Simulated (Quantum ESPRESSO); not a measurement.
# X-ray absorption near the L₃ edge of Ag: what the core hole does

Silver (Ag), cubic, space group Fm3̄m (No. 225), a = 4.085 Å. The nearest neighbours of the Ag atom in question are 12 Ag at 2.89 Å. Quantum ESPRESSO's XSpectra gave the spectrum, with PBE and dipole transitions into the empty bands. The lines are broadened by a Lorentzian of 1.2 eV half width that widens to 1.75 eV at 25 eV.

Both curves are for the same site and scaled to the same mean over the first 20 eV, so a change of the whole doesn't show. Each counts energy from its own Fermi level.

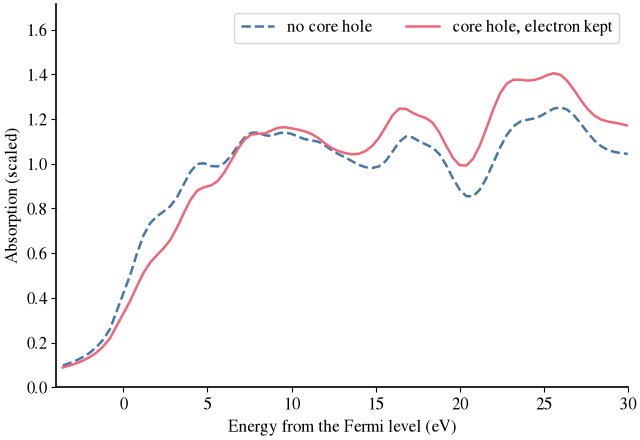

With the hole, the first 6 eV of the scaled curve hold 16 % less weight than without it. Point by point the curves differ by up to 17 % of the greatest height. In a metal the hole can pull levels below the Fermi level, where they fill and no longer absorb. The L₂ edge, which follows at higher energy, isn't included. Only 5.8 Å part a hole from its images, so a larger cell could change the shape somewhat.

Values given without a source come from calculations.

Wall times of the underlying runs (PBE, Ag, cutoff 49 Ry), all on 4 MPI ranks of Arm Neoverse V1, shared host:

| program | run | atoms | k-mesh | core hole | wall time |
| --- | --- | --- | --- | --- | --- |
| Quantum ESPRESSO's pw.x | SCF | 1 | 11×11×11 | – | 2.5 s |
| Quantum ESPRESSO's xspectra.x | absorption spectrum | 1 | 10×10×10 | – | 33 s |
| Quantum ESPRESSO's pw.x | SCF | 8 | 6×6×6 | XCH | 42 s |
| Quantum ESPRESSO's xspectra.x | absorption spectrum | 8 | 5×5×5 | XCH | 1.8 min |

Each time is that of one step. Some steps read the files of earlier runs, which need not all be listed here.

[This study's Quantum ESPRESSO runs used version 7.5.]
